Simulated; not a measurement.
# Ba₂NH: the dielectric function

Ba₂NH in the trigonal space group R3̄m, a = 4.026 Å and c = 20.493 Å. The run used PBE and spin–orbit coupling, from independent transitions between the bands, on a mesh of 8 × 8 × 8 k-points, with Gaussian lines of 0.25 eV full width.

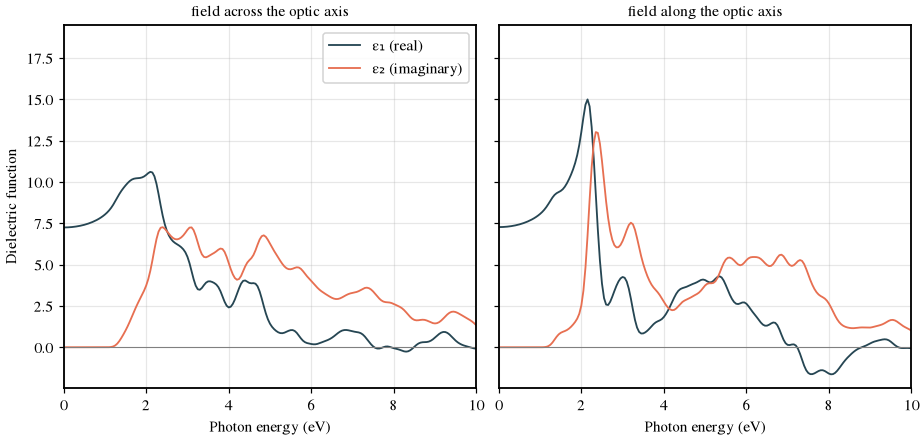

The curve of ε₁ starts from ε∞ = 7.25 with the field across the optic axis, which gives a refractive index of 2.69 for light well below the gap. ε₂ is largest at 2.4 eV (7.26) and almost as large at 3.1 eV, with further clear peaks at 3.8 and 4.8 eV. With the field along the optic axis, ε₁ starts from 7.27 (an index of 2.70). ε₂ is largest at 2.4 eV, where it reaches 13.0, with further clear peaks at 3.2 and 6.8 eV. ε₁ first turns negative at 7.2 eV. The smallest vertical gap on the mesh is 1.37 eV.

Small bumps, above all near the onset, can be left over from the k-mesh. The attraction between electron and hole is left out; it would move strength to lower energies. Local fields are left out too. PBE as a rule gives too small a gap, so direct absorption probably starts at a higher energy in the real crystal.

Values given without a source come from calculations.

Cost of the run (SCF and optical response, PBE, spin-orbit, Ba2HN, 4 atoms, k-mesh 7×7×7, cutoff 420 eV, dense mesh 8×8×8): 3.6 min of wall time on 4 threads of Intel Xeon Platinum 8488C (Sapphire Rapids), shared host.
